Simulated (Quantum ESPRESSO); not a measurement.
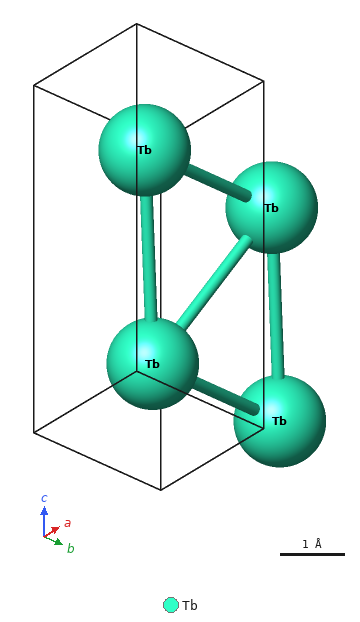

The input geometry (ball-and-stick view of the cell of the calculation, repeated 1 × 2 × 1, seen at an oblique angle). Near neighbours in the crystal (not all of them lie inside the picture): Tb has 12 Tb at 3.53 to 3.60 Å.

**Band-structure run, with input and output: Tb (part 1 of 3)**

The run: band-structure run of Tb (P6₃/mmc, 2 atoms in the cell). Method and program: Kohn-Sham DFT of a periodic cell, PBEsol, SSSP 1.3 efficiency PBE, spin-polarised (Quantum ESPRESSO 7.5).

The structure derives from an entry of the Crystallography Open Database.

**Input file**
```
&CONTROL
  calculation = 'scf'
  prefix = 'pwscf'
  outdir = './tmp'
  pseudo_dir = './pseudo'
  tprnfor = .true.
  tstress = .true.
  disk_io = 'low'
/
&SYSTEM
  ibrav = 0
  A = 3.601
  nat = 2
  ntyp = 1
  ecutwfc = 55
  ecutrho = 440
  nbnd = 30
  input_dft = 'pbesol'
  occupations = 'smearing'
  smearing = 'fd'
  degauss = 0.00367493
  nspin = 2
  starting_magnetization(1) = 0.3158
/
&ELECTRONS
  conv_thr = 4d-10
  electron_maxstep = 120
  mixing_beta = 0.3
/
ATOMIC_SPECIES
Tb   158.9254 Tb.paw.z_19.atompaw.wentzcovitch.v1.2.upf
CELL_PARAMETERS alat
   1.0000000000    0.0000000000    0.0000000000
  -0.5000000000    0.8660254038    0.0000000000
   0.0000000000    0.0000000000    1.5811163566
ATOMIC_POSITIONS alat
Tb     0.5000000000    0.2886751346    1.1858372674
Tb     0.0000000000    0.5773502692    0.3952790891
K_POINTS automatic
9 9 5 0 0 0
```

**File bands.in**
```
&CONTROL
  calculation = 'bands'
  prefix = 'pwscf'
  outdir = './tmp'
  pseudo_dir = './pseudo'
  disk_io = 'low'
  verbosity = 'high'
/
&SYSTEM
  ibrav = 0
  A = 3.601
  nat = 2
  ntyp = 1
  ecutwfc = 55
  ecutrho = 440
  nbnd = 30
  input_dft = 'pbesol'
  occupations = 'smearing'
  smearing = 'fd'
  degauss = 0.00367493
  nspin = 2
  starting_magnetization(1) = 0.3158
/
&ELECTRONS
  conv_thr = 1d-08
  electron_maxstep = 120
  mixing_beta = 0.3
  diago_full_acc = .true.
/
ATOMIC_SPECIES
Tb   158.9254 Tb.paw.z_19.atompaw.wentzcovitch.v1.2.upf
CELL_PARAMETERS alat
   1.0000000000    0.0000000000    0.0000000000
  -0.5000000000    0.8660254038    0.0000000000
   0.0000000000    0.0000000000    1.5811163566
ATOMIC_POSITIONS alat
Tb     0.5000000000    0.2886751346    1.1858372674
Tb     0.0000000000    0.5773502692    0.3952790891
K_POINTS crystal
60
 0.0000000000  0.0000000000  0.0000000000 1
 0.0714285714  0.0000000000  0.0000000000 1
 0.1428571429  0.0000000000  0.0000000000 1
 0.2142857143  0.0000000000  0.0000000000 1
 0.2857142857  0.0000000000  0.0000000000 1
 0.3571428571  0.0000000000  0.0000000000 1
 0.4285714286  0.0000000000  0.0000000000 1
 0.5000000000  0.0000000000  0.0000000000 1
 0.4583333333  0.0833333333  0.0000000000 1
 0.4166666667  0.1666666667  0.0000000000 1
 0.3750000000  0.2500000000  0.0000000000 1
 0.3333333333  0.3333333333  0.0000000000 1
 0.2962962963  0.2962962963  0.0000000000 1
 0.2592592593  0.2592592593  0.0000000000 1
 0.2222222222  0.2222222222  0.0000000000 1
 0.1851851852  0.1851851852  0.0000000000 1
 0.1481481481  0.1481481481  0.0000000000 1
 0.1111111111  0.1111111111  0.0000000000 1
 0.0740740741  0.0740740741  0.0000000000 1
 0.0370370370  0.0370370370  0.0000000000 1
 0.0000000000  0.0000000000  0.0000000000 1
 0.0000000000  0.0000000000  0.1250000000 1
 0.0000000000  0.0000000000  0.2500000000 1
 0.0000000000  0.0000000000  0.3750000000 1
 0.0000000000  0.0000000000  0.5000000000 1
 0.0625000000  0.0000000000  0.5000000000 1
 0.1250000000  0.0000000000  0.5000000000 1
 0.1875000000  0.0000000000  0.5000000000 1
 0.2500000000  0.0000000000  0.5000000000 1
 0.3125000000  0.0000000000  0.5000000000 1
 0.3750000000  0.0000000000  0.5000000000 1
 0.4375000000  0.0000000000  0.5000000000 1
 0.5000000000  0.0000000000  0.5000000000 1
 0.4666666667  0.0666666667  0.5000000000 1
 0.4333333333  0.1333333333  0.5000000000 1
 0.4000000000  0.2000000000  0.5000000000 1
 0.3666666667  0.2666666667  0.5000000000 1
 0.3333333333  0.3333333333  0.5000000000 1
 0.3030303030  0.3030303030  0.5000000000 1
 0.2727272727  0.2727272727  0.5000000000 1
 0.2424242424  0.2424242424  0.5000000000 1
 0.2121212121  0.2121212121  0.5000000000 1
 0.1818181818  0.1818181818  0.5000000000 1
 0.1515151515  0.1515151515  0.5000000000 1
 0.1212121212  0.1212121212  0.5000000000 1
 0.0909090909  0.0909090909  0.5000000000 1
 0.0606060606  0.0606060606  0.5000000000 1
 0.0303030303  0.0303030303  0.5000000000 1
 0.0000000000  0.0000000000  0.5000000000 1
 0.5000000000  0.0000000000  0.5000000000 1
 0.5000000000  0.0000000000  0.4000000000 1
 0.5000000000  0.0000000000  0.3000000000 1
 0.5000000000  0.0000000000  0.2000000000 1
 0.5000000000  0.0000000000  0.1000000000 1
 0.5000000000  0.0000000000  0.0000000000 1
 0.3333333333  0.3333333333  0.0000000000 1
 0.3333333333  0.3333333333  0.1250000000 1
 0.3333333333  0.3333333333  0.2500000000 1
 0.3333333333  0.3333333333  0.3750000000 1
 0.3333333333  0.3333333333  0.5000000000 1
```

Launch command:
```bash
OMP_NUM_THREADS=1 pw.x -in pw.in > pw.out
OMP_NUM_THREADS=1 pw.x -in bands.in > bands.out
```

**What the program printed**
```
This program is part of the open-source Quantum ESPRESSO suite
     for quantum simulation of materials; please cite
         "P. Giannozzi et al., J. Phys.:Condens. Matter 21 395502 (2009);
         "P. Giannozzi et al., J. Phys.:Condens. Matter 29 465901 (2017);
         "P. Giannozzi et al., J. Chem. Phys. 152 154105 (2020);
          URL
     in publications or presentations arising from this work. More details at

     file Tb.paw.z_19.atompaw.wentzcovitch.v1.2.upf: wavefunction(s)  6S 0P 5D 0D 4F 0F renormalized

     IMPORTANT: XC functional enforced from input :
     Exchange-correlation= PBESOL
                           (   1   4  10   8   0   0   0)
     Any further DFT definition will be discarded
     Please, verify this is what you really want

     Message from routine setup:
     using ibrav=0 with symmetry is DISCOURAGED, use correct ibrav instead

     G-vector sticks info
     --------------------
     sticks:   dense  smooth     PW     G-vecs:    dense   smooth      PW
     Sum        1405     703    211                67259    23709    3861

     Using Slab Decomposition

     bravais-lattice index     =            0
     lattice parameter (alat)  =       6.8049  a.u.
     unit-cell volume          =     431.4798 (a.u.)^3
     number of atoms/cell      =            2
     number of atomic types    =            1
     number of electrons       =        38.00
     number of Kohn-Sham states=           30
     kinetic-energy cutoff     =      55.0000  Ry
     charge density cutoff     =     440.0000  Ry
     scf convergence threshold =      4.0E-10
     mixing beta               =       0.3000
     number of iterations used =            8  plain     mixing
     Exchange-correlation= PBESOL
                           (   1   4  10   8   0   0   0)

     celldm(1)=   6.804904  celldm(2)=   0.000000  celldm(3)=   0.000000
     celldm(4)=   0.000000  celldm(5)=   0.000000  celldm(6)=   0.000000

     crystal axes: (cart. coord. in units of alat)
               a(1) = (   1.000000   0.000000   0.000000 )
               a(2) = (  -0.500000   0.866025   0.000000 )
               a(3) = (   0.000000   0.000000   1.581116 )

     reciprocal axes: (cart. coord. in units 2 pi/alat)
               b(1) = (  1.000000  0.577350 -0.000000 )
               b(2) = (  0.000000  1.154701  0.000000 )
               b(3) = (  0.000000 -0.000000  0.632465 )

     PseudoPot. # 1 for Tb read from file:
     Tb.paw.z_19.atompaw.wentzcovitch.v1.2.upf
     Pseudo is Projector augmented-wave + core cor, Zval = 19.0
     Generated using ATOMPAW code
     Shape of augmentation charge: BESSEL
     Using radial grid of 1111 points,  8 beta functions with:
                l(1) =   0
                l(2) =   0
                l(3) =   1
                l(4) =   1
                l(5) =   2
                l(6) =   2
                l(7) =   3
                l(8) =   3
     Q(r) pseudized with 0 coefficients

     atomic species   valence    mass     pseudopotential
     Tb               19.00   158.92540     Tb( 1.00)

     Starting magnetic structure
     atomic species   magnetization
     Tb              0.316

     24 Sym. Ops., with inversion, found (12 have fractional translation)

   Cartesian axes

     site n.     atom                  positions (alat units)
         1        Tb     tau(   1) = (   0.5000000   0.2886751   1.1858373  )
         2        Tb     tau(   2) = (   0.0000000   0.5773503   0.3952791  )

     number of k points=    36  Fermi-Dirac smearing, width (Ry)=  0.0037
                       cart. coord. in units 2pi/alat
        k(    1) = (   0.0000000   0.0000000   0.0000000), wk =   0.0024691
        k(    2) = (   0.0000000   0.0000000   0.1264929), wk =   0.0049383
        k(    3) = (   0.0000000   0.0000000   0.2529858), wk =   0.0049383
        k(    4) = (   0.0000000   0.1283001   0.0000000), wk =   0.0148148
        k(    5) = (   0.0000000   0.1283001   0.1264929), wk =   0.0296296
        k(    6) = (   0.0000000   0.1283001   0.2529858), wk =   0.0296296
        k(    7) = (   0.0000000   0.2566001   0.0000000), wk =   0.0148148
        k(    8) = (   0.0000000   0.2566001   0.1264929), wk =   0.0296296
        k(    9) = (   0.0000000   0.2566001   0.2529858), wk =   0.0296296
        k(   10) = (   0.0000000   0.3849002   0.0000000), wk =   0.0148148
        k(   11) = (   0.0000000   0.3849002   0.1264929), wk =   0.0296296
        k(   12) = (   0.0000000   0.3849002   0.2529858), wk =   0.0296296
        k(   13) = (   0.0000000   0.5132002   0.0000000), wk =   0.0148148
        k(   14) = (   0.0000000   0.5132002   0.1264929), wk =   0.0296296
        k(   15) = (   0.0000000   0.5132002   0.2529858), wk =   0.0296296
        k(   16) = (   0.1111111   0.1924501   0.0000000), wk =   0.0148148
        k(   17) = (   0.1111111   0.1924501   0.1264929), wk =   0.0296296
        k(   18) = (   0.1111111   0.1924501   0.2529858), wk =   0.0296296
        k(   19) = (   0.1111111   0.3207501   0.0000000), wk =   0.0296296
        k(   20) = (   0.1111111   0.3207501   0.1264929), wk =   0.0592593
        k(   21) = (   0.1111111   0.3207501   0.2529858), wk =   0.0592593
        k(   22) = (   0.1111111   0.4490502   0.0000000), wk =   0.0296296
        k(   23) = (   0.1111111   0.4490502   0.1264929), wk =   0.0592593
        k(   24) = (   0.1111111   0.4490502   0.2529858), wk =   0.0592593
        k(   25) = (   0.1111111   0.5773503   0.0000000), wk =   0.0148148
        k(   26) = (   0.1111111   0.5773503   0.1264929), wk =   0.0296296
        k(   27) = (   0.1111111   0.5773503   0.2529858), wk =   0.0296296
        k(   28) = (   0.2222222   0.3849002   0.0000000), wk =   0.0148148
        k(   29) = (   0.2222222   0.3849002   0.1264929), wk =   0.0296296
        k(   30) = (   0.2222222   0.3849002   0.2529858), wk =   0.0296296
        k(   31) = (   0.2222222   0.5132002   0.0000000), wk =   0.0296296
        k(   32) = (   0.2222222   0.5132002   0.1264929), wk =   0.0592593
        k(   33) = (   0.2222222   0.5132002   0.2529858), wk =   0.0592593
        k(   34) = (   0.3333333   0.5773503   0.0000000), wk =   0.0049383
        k(   35) = (   0.3333333   0.5773503   0.1264929), wk =   0.0098765
        k(   36) = (   0.3333333   0.5773503   0.2529858), wk =   0.0098765

     Dense  grid:    67259 G-vectors     FFT dimensions: (  45,  45,  72)

     Smooth grid:    23709 G-vectors     FFT dimensions: (  36,  36,  54)

     Generating pointlists ...
     new r_m :   0.4038 (alat units)  2.7479 (a.u.) for type    1

     Initial potential from superposition of free atoms

     starting charge      37.9912, renormalised to      38.0000
     Starting wfcs are   64 randomized atomic wfcs

     Self-consistent Calculation

     iteration #  1     ecut=    55.00 Ry     beta= 0.30
     Davidson diagonalization with overlap
     ethr =  1.00E-02,  avg # of iterations =  2.3

     total energy              =   -1440.55260355 Ry
     estimated scf accuracy    <       1.96803935 Ry

     total magnetization       =     9.89 Bohr mag/cell
     absolute magnetization    =     9.89 Bohr mag/cell

     iteration #  2     ecut=    55.00 Ry     beta= 0.30
     Davidson diagonalization with overlap
     ethr =  5.18E-03,  avg # of iterations =  4.3

     total energy              =   -1440.23200428 Ry
     estimated scf accuracy    <      17.87019857 Ry

     total magnetization       =    10.05 Bohr mag/cell
     absolute magnetization    =    10.05 Bohr mag/cell

     iteration #  3     ecut=    55.00 Ry     beta= 0.30
     Davidson diagonalization with overlap
     ethr =  5.18E-03,  avg # of iterations =  2.3

     total energy              =   -1441.85440392 Ry
     estimated scf accuracy    <       0.91590084 Ry

     total magnetization       =    13.92 Bohr mag/cell
     absolute magnetization    =    13.92 Bohr mag/cell

     iteration #  4     ecut=    55.00 Ry     beta= 0.30
     Davidson diagonalization with overlap
     ethr =  2.41E-03,  avg # of iterations =  1.5

     total energy              =   -1441.78654899 Ry
     estimated scf accuracy    <       1.13395455 Ry

     total magnetization       =    14.06 Bohr mag/cell
     absolute magnetization    =    14.06 Bohr mag/cell

     iteration #  5     ecut=    55.00 Ry     beta= 0.30
     Davidson diagonalization with overlap
     ethr =  2.41E-03,  avg # of iterations =  1.7

     total energy              =   -1441.93489167 Ry
     estimated scf accuracy    <       0.75627831 Ry

     total magnetization       =    10.67 Bohr mag/cell
     absolute magnetization    =    10.67 Bohr mag/cell

     iteration #  6     ecut=    55.00 Ry     beta= 0.30
     Davidson diagonalization with overlap
     ethr =  1.99E-03,  avg # of iterations =  1.2

     total energy              =   -1441.99766015 Ry
     estimated scf accuracy    <       0.01136345 Ry

     total magnetization       =    12.37 Bohr mag/cell
     absolute magnetization    =    12.37 Bohr mag/cell

     iteration #  7     ecut=    55.00 Ry     beta= 0.30
     Davidson diagonalization with overlap
     ethr =  2.99E-05,  avg # of iterations =  4.4

     total energy              =   -1442.00310115 Ry
     estimated scf accuracy    <       0.00418688 Ry

     total magnetization       =    12.55 Bohr mag/cell
     absolute magnetization    =    12.55 Bohr mag/cell

     iteration #  8     ecut=    55.00 Ry     beta= 0.30
     Davidson diagonalization with overlap
     ethr =  1.10E-05,  avg # of iterations =  3.2

     total energy              =   -1442.00469229 Ry
     estimated scf accuracy    <       0.08263269 Ry

     total magnetization       =    11.83 Bohr mag/cell
     absolute magnetization    =    11.83 Bohr mag/cell

     iteration #  9     ecut=    55.00 Ry     beta= 0.30
     Davidson diagonalization with overlap
     ethr =  1.10E-05,  avg # of iterations =  1.5

     total energy              =   -1442.00666126 Ry
     estimated scf accuracy    <       0.02840521 Ry

     total magnetization       =    12.05 Bohr mag/cell
     absolute magnetization    =    12.05 Bohr mag/cell

     iteration # 10     ecut=    55.00 Ry     beta= 0.30
     Davidson diagonalization with overlap
     ethr =  1.10E-05,  avg # of iterations =  1.0

     total energy              =   -1442.00406767 Ry
     estimated scf accuracy    <       0.03074168 Ry

     total magnetization       =    11.98 Bohr mag/cell
     absolute magnetization    =    11.98 Bohr mag/cell

     iteration # 11     ecut=    55.00 Ry     beta= 0.30
     Davidson diagonalization with overlap
     ethr =  1.10E-05,  avg # of iterations =  1.2

     total energy              =   -1442.00508689 Ry
     estimated scf accuracy    <       0.00365640 Ry

     total magnetization       =    12.15 Bohr mag/cell
     absolute magnetization    =    12.15 Bohr mag/cell

     iteration # 12     ecut=    55.00 Ry     beta= 0.30
     Davidson diagonalization with overlap
     ethr =  9.62E-06,  avg # of iterations =  1.0

     total energy              =   -1442.00487624 Ry
     estimated scf accuracy    <       0.00220919 Ry

     total magnetization       =    12.15 Bohr mag/cell
     absolute magnetization    =    12.15 Bohr mag/cell

     iteration # 13     ecut=    55.00 Ry     beta= 0.30
     Davidson diagonalization with overlap
     ethr =  5.81E-06,  avg # of iterations =  1.3

     total energy              =   -1442.00522179 Ry
     estimated scf accuracy    <       0.00005040 Ry

     total magnetization       =    12.13 Bohr mag/cell
     absolute magnetization    =    12.13 Bohr mag/cell

     iteration # 14     ecut=    55.00 Ry     beta= 0.30
     Davidson diagonalization with overlap
     ethr =  1.33E-07,  avg # of iterations =  3.4

     total energy              =   -1442.00524325 Ry
     estimated scf accuracy    <       0.00001575 Ry

     total magnetization       =    12.11 Bohr mag/cell
     absolute magnetization    =    12.11 Bohr mag/cell
```

Timing: the PBEsol band structure behind this (2 atoms in its input) needed 5.2 min (wall time) on one thread of Intel Xeon 6975P-C (Granite Rapids). The host was shared with other jobs.
